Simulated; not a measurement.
# The cluster Na₄H₄: one molecule under many settings

How do the results and run time of the cluster Na₄H₄ respond when the settings are drawn wide?

Computed with an electronic-structure code, Gaussian basis. Level: the settings change from run to run.

1 further run of the same task is left out (set aside as unsound or not needed).

## Step 1: The relaxed structure

The geometry comes from an earlier relaxation with r2SCAN-D4/def2-SVP; it is a stationary point, not always the lowest conformer.

8 atoms, charge 0, spin multiplicity 1.

Atoms are counted from 1 here; the program's logs count them from 0.

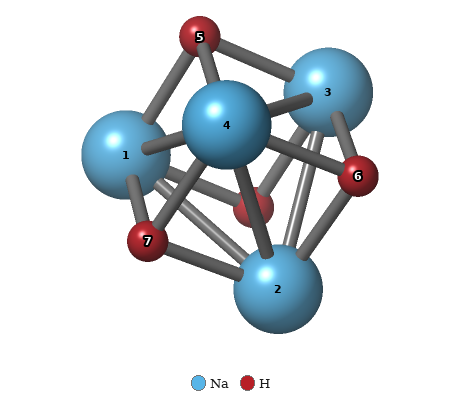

The structure; sodium blue, hydrogen red; atoms are numbered from 1 in the order of the file.

## Step 2: revPBE0/STO-3G

Options: multiplicity 3, a grid of angular degree 23, D3(BJ) with three-body dispersion.

Contents of in.yaml:

```yaml
crystal:
  periodic: [false, false, false]
  atoms:
    - {symbol: Na, position_ang: [1.615466, 0.939380, 0.275379]}
    - {symbol: Na, position_ang: [-1.414361, 0.916966, 0.851451]}
    - {symbol: Na, position_ang: [-0.351489, -0.118997, -1.851773]}
    - {symbol: Na, position_ang: [0.149806, -1.737798, 0.724741]}
    - {symbol: H, position_ang: [1.470580, -0.953657, -0.883719]}
    - {symbol: H, position_ang: [-1.679529, -0.975532, -0.286680]}
    - {symbol: H, position_ang: [0.365677, 0.123728, 1.924954]}
    - {symbol: H, position_ang: [-0.156151, 1.805899, -0.754363]}
basis:
  gaussian: {orbitals: STO-3G, final_grid: {core_spheres: 8, valence_spheres: 7, degree: 23}}
magnetization: {spin_polarized: true, initial_magnetization: 2}
hamiltonian: {xc: {name: revPBE0}, dispersion: d3bjatm}
scf: {omitted_lower_state_checks: [starts]}
```

The run is started by

```bash
$ dft run in.yaml --threads 4 --pin off --events-out ev --progress --plain --max-ram 3916MiB
```

The log of the run:

```text
Functional definition: revPBE0
  name "revPBE0"
  cite "Zhang & Yang, Phys. Rev. Lett. 80, 890 (1998) doi:10.1103/PhysRevLett.80.890"
  cite "Adamo & Barone, J. Chem. Phys. 110, 6158 (1999) doi:10.1063/1.478522"
  cite "Perdew, Burke & Ernzerhof, Phys. Rev. Lett. 77, 3865 (1996) doi:10.1103/PhysRevLett.77.3865"
  parameter a = 0.25
  parameter kappa = 1.245
  parameter beta = 0.06672455060314922
  exchange = (1 - a)*pbe_x(kappa = kappa, mu = beta*pi^2/3) + a*exact_x
  correlation = pbe_c(beta = beta)
these checks for a lower state are left out or cut short: starts
386 factors; integrals over basis functions are off by at most 4.0e-4 eV
mean field evaluation 1: about -17488.3202 eV, gradient 1.9e1 eV
mean field evaluation 2: about -17487.0108 eV, gradient 2.1e1 eV
mean field evaluation 4: about -17489.5777 eV, gradient 9.0e0 eV
mean field evaluation 8: about -17491.1780 eV, gradient 1.4e0 eV
mean field evaluation 16: about -17491.3248 eV, gradient 1.1e-2 eV
mean field -17491.32484041 eV, -642.7943318393 hartree, gradient 2.4e-5 eV, S^2 2.006028; 0 other end points of the search recorded, 0 dependent functions left out
reference -17491.32485991 eV, -642.7943325560 hartree; 25, 23 occupied and 15, 17 virtual orbitals, 386 factors
Total energy: -17491.73485230 eV, -642.8093994983 hartree
Checks for a lower state left out: starts
```

It took 0.7 s on 4 threads of Arm Neoverse V2, shared host.

⟨S²⟩ 2.006.

## Step 3: LC-wPBE/6-31++G**

Set apart from the defaults: unrestricted orbitals, a grid of angular degree 47.

in.yaml, as its differences from that of step 2:

```diff
@@ -12,5 +12,5 @@
 basis:
-  gaussian: {orbitals: STO-3G, final_grid: {core_spheres: 8, valence_spheres: 7, degree: 23}}
-magnetization: {spin_polarized: true, initial_magnetization: 2}
-hamiltonian: {xc: {name: revPBE0}, dispersion: d3bjatm}
-scf: {omitted_lower_state_checks: [starts]}
+  gaussian: {orbitals: "6-31++G**", final_grid: {core_spheres: 20, valence_spheres: 16, degree: 47}}
+magnetization: {spin_polarized: true, initial_magnetization: 0}
+hamiltonian: {xc: {name: LC-wPBE}}
+output: {forces: true}
```

Launched as before.

The log of the run, shortened:

```text
Functional definition: LC-wPBE
  name "LC-wPBE"
  cite "Vydrov & Scuseria, J. Chem. Phys. 125, 234109 (2006) doi:10.1063/1.2409292"
  cite "Heyd & Scuseria, J. Chem. Phys. 120, 7274 (2004) doi:10.1063/1.1668634"
  cite "Ernzerhof & Perdew, J. Chem. Phys. 109, 3313 (1998) doi:10.1063/1.476928"
  cite "Perdew, Burke & Ernzerhof, Phys. Rev. Lett. 77, 3865 (1996) doi:10.1103/PhysRevLett.77.3865"
  parent pbe
[...]
1164 factors; their error is unknown
612 factors; integrals over basis functions are off by at most 2.8e-5 eV
[...]
mean field -17721.87524746 eV, -651.2669030255 hartree, gradient 3.2e-5 eV, S^2 0.000000; 0 other end points of the search recorded, 0 dependent functions left out
[...]
reference -17721.87524747 eV, -651.2669030260 hartree; 24, 24 occupied and 92, 92 virtual orbitals, 1164 factors
Total energy: -17721.87524747 eV, -651.2669030260 hartree
Atom 0 at     1.615466     0.939380     0.275379 Å, force    -0.064111    -0.037809    -0.010802 eV/Å
Atom 1 at    -1.414361     0.916966     0.851451 Å, force     0.056639    -0.035178    -0.033845 eV/Å
Atom 2 at    -0.351489    -0.118997    -1.851773 Å, force     0.015385     0.004781     0.073074 eV/Å
Atom 3 at     0.149806    -1.737798     0.724741 Å, force    -0.005183     0.069966    -0.027615 eV/Å
Atom 4 at     1.470580    -0.953657    -0.883719 Å, force     0.031542    -0.021228    -0.021773 eV/Å
Atom 5 at    -1.679529    -0.975532    -0.286680 Å, force    -0.037104    -0.022890    -0.005705 eV/Å
Atom 6 at     0.365677     0.123728     1.924954 Å, force     0.006421     0.002356     0.042461 eV/Å
Atom 7 at    -0.156151     1.805899    -0.754363 Å, force    -0.003589     0.040002    -0.015795 eV/Å
Dipole moment:    -0.000664    -0.000602    -0.000257 e Å
```

Run time: 7 s. Hardware: 4 threads of Arm Neoverse V2, shared host.

Largest force 0.075 eV/Å, dipole 0.00 D, ⟨S²⟩ 0.000.

## Step 4: BHLYP/def2-TZVP

in.yaml, as its differences from that of step 3:

```diff
@@ -12,5 +12,4 @@
 basis:
-  gaussian: {orbitals: "6-31++G**", final_grid: {core_spheres: 20, valence_spheres: 16, degree: 47}}
-magnetization: {spin_polarized: true, initial_magnetization: 0}
-hamiltonian: {xc: {name: LC-wPBE}}
+  gaussian: {orbitals: def2-TZVP}
+hamiltonian: {xc: {name: BHLYP}}
 output: {forces: true}
```

Launched as before.

The log of the run, shortened:

```text
Functional definition: BHLYP
  name "BHLYP"
  cite "Becke, J. Chem. Phys. 98, 1372 (1993) doi:10.1063/1.464304"
  cite "Becke, Phys. Rev. A 38, 3098 (1988) doi:10.1103/PhysRevA.38.3098"
  cite "Lee, Yang & Parr, Phys. Rev. B 37, 785 (1988) doi:10.1103/PhysRevB.37.785"
[...]
1352 factors; their error is unknown
[...]
mean field -17728.95642481 eV, -651.5271314936 hartree, gradient 7.9e-6 eV, S^2 0.000000; 0 other end points of the search recorded, 0 dependent functions left out
[...]
reference -17728.95662959 eV, -651.5271390192 hartree; 24, 24 occupied and 128, 128 virtual orbitals, 1352 factors
Total energy: -17728.95662959 eV, -651.5271390192 hartree
Atom 0 at     1.615466     0.939380     0.275379 Å, force    -0.139618    -0.081788    -0.023648 eV/Å
Atom 1 at    -1.414361     0.916966     0.851451 Å, force     0.122689    -0.078133    -0.073656 eV/Å
Atom 2 at    -0.351489    -0.118997    -1.851773 Å, force     0.031634     0.010445     0.159682 eV/Å
Atom 3 at     0.149806    -1.737798     0.724741 Å, force    -0.012068     0.151167    -0.061607 eV/Å
Atom 4 at     1.470580    -0.953657    -0.883719 Å, force    -0.035680     0.022314     0.018783 eV/Å
Atom 5 at    -1.679529    -0.975532    -0.286680 Å, force     0.039752     0.021816     0.007378 eV/Å
Atom 6 at     0.365677     0.123728     1.924954 Å, force    -0.010301    -0.003204    -0.045545 eV/Å
Atom 7 at    -0.156151     1.805899    -0.754363 Å, force     0.003592    -0.042616     0.018613 eV/Å
Dipole moment:    -0.000646    -0.000594    -0.000255 e Å
```

It took 2.3 s on 4 threads of Arm Neoverse V2, shared host.

Largest force 0.164 eV/Å, dipole 0.00 D.

## Step 5: B3LYP5/def2-SVP

Set apart from the defaults: multiplicity 3, coordinates scaled by 1.25.

Contents of in.yaml:

```yaml
crystal:
  periodic: [false, false, false]
  atoms:
    - {symbol: Na, position_ang: [2.019333, 1.174225, 0.344224]}
    - {symbol: Na, position_ang: [-1.767952, 1.146208, 1.064313]}
    - {symbol: Na, position_ang: [-0.439361, -0.148746, -2.314717]}
    - {symbol: Na, position_ang: [0.187257, -2.172247, 0.905927]}
    - {symbol: H, position_ang: [1.838226, -1.192071, -1.104649]}
    - {symbol: H, position_ang: [-2.099411, -1.219415, -0.358350]}
    - {symbol: H, position_ang: [0.457096, 0.154660, 2.406193]}
    - {symbol: H, position_ang: [-0.195188, 2.257373, -0.942953]}
basis:
  gaussian: {orbitals: def2-SVP}
magnetization: {spin_polarized: true, initial_magnetization: 2}
hamiltonian: {xc: {name: B3LYP5}}
```

The command is unchanged.

The log of the run, shortened:

```text
Functional definition: B3LYP5
  name "B3LYP5"
  cite "Stephens, Devlin, Chabalowski & Frisch, J. Phys. Chem. 98, 11623 (1994) doi:10.1021/j100096a001"
  cite "Becke, Phys. Rev. A 38, 3098 (1988) doi:10.1103/PhysRevA.38.3098"
  cite "Lee, Yang & Parr, Phys. Rev. B 37, 785 (1988) doi:10.1103/PhysRevB.37.785"
  cite "Vosko, Wilk & Nusair, Can. J. Phys. 58, 1200 (1980) doi:10.1139/p80-159"
[...]
744 factors; integrals over basis functions are off by at most 6.1e-4 eV
[...]
mean field -17714.99466662 eV, -651.0140463438 hartree, gradient 2.2e-6 eV, S^2 2.033495; 20 other end points of the search recorded, 0 dependent functions left out
reference -17714.99494949 eV, -651.0140567390 hartree; 25, 23 occupied and 55, 57 virtual orbitals, 744 factors
Total energy: -17714.99494949 eV, -651.0140567390 hartree
```

Run time: 34 s. Hardware: 4 threads of Arm Neoverse V2, shared host.

⟨S²⟩ 2.033.

## Step 6: The runs in one table

| level | charge | multiplicity | geometry | functions | energy (eV) | time |
| --- | --- | --- | --- | --- | --- | --- |
| revPBE0/STO-3G | 0 | 3 | relaxed | 40 | -17491.735 | 0.7 s |
| LC-wPBE/6-31++G** | 0 | 1 | relaxed | 116 | -17721.875 | 7 s |
| BHLYP/def2-TZVP | 0 | 1 | relaxed | 152 | -17728.957 | 2.3 s |
| B3LYP5/def2-SVP | 0 | 3 | scaled | 80 | -17714.995 | 34 s |

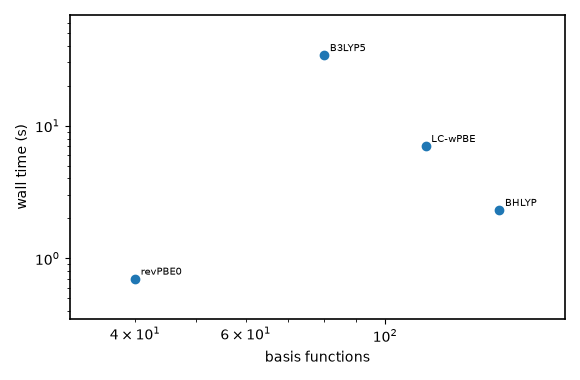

Wall time against the number of basis functions (shared host).

## Step 7: What came out

| quantity | value |
| --- | --- |
| runs | 4 |
| quickest | revPBE0/STO-3G, 0.7 s |
| slowest | B3LYP5/def2-SVP, 34 s |
| spread of total energies, same state and geometry | 7.1 eV |
| dipole, same state and geometry | 0.00 to 0.00 D |

B3LYP5/def2-SVP took 49 times as long as revPBE0/STO-3G. The jobs differ in tasks and options as well as level. Total energies at one charge and spin differ by 7 eV between levels, so only differences within one level mean anything. At the r2SCAN-D4/def2-SVP geometry and in the same state, runs without warnings or point charges leave forces up to 0.16 eV/Å (BHLYP/def2-TZVP).
